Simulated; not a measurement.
# How the lattice of LiMg takes up heat

LiMg, cubic, space group Pm3̄m (No. 221); a = 3.414 Å. The phonons behind the curve were computed with PBEsol by linear response on a 4 × 4 × 4 mesh of wavevectors (a plane-wave cutoff of 420 eV and 12 × 12 × 12 k-points), at the computed lattice constants.

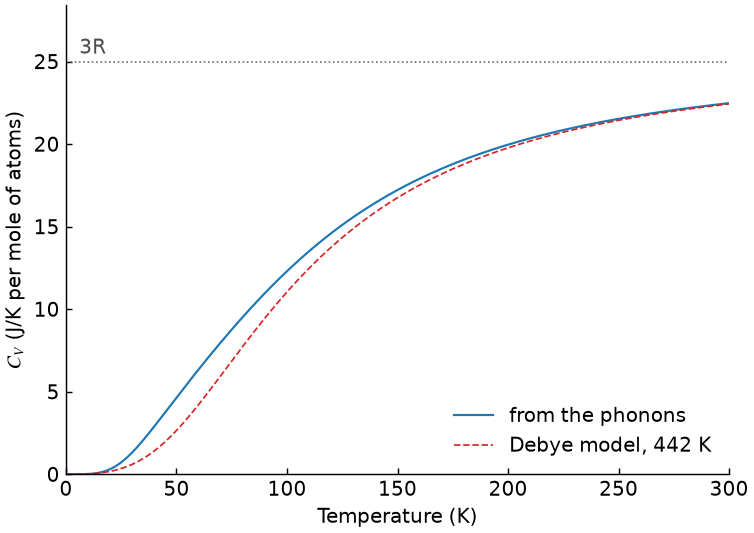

At 300 K the heat capacity is 22.5 J/K per mole of atoms, 90 % of the classical 3R = 24.9. Half of 3R is reached at 101 K and 90 % at 298 K. The highest phonon frequency is 329 cm⁻¹, which corresponds to 473 K: far below that temperature the stiffest modes are hardly excited. The dashed line is a Debye model with 442 K, taken from the second moment of the spectrum. It departs most near 60 K, where it is 2.1 J/K lower than the sum over the computed modes. All of this is harmonic, at constant volume.

Whether LiMg takes this structure at room conditions isn't tested here.

Run time: 4.3 min on 4 threads of Arm Neoverse V2, shared host (DFPT phonons, PBEsol, LiMg, 2 atoms, k-mesh 12×12×12, cutoff 420 eV, q-mesh 4×4×4).
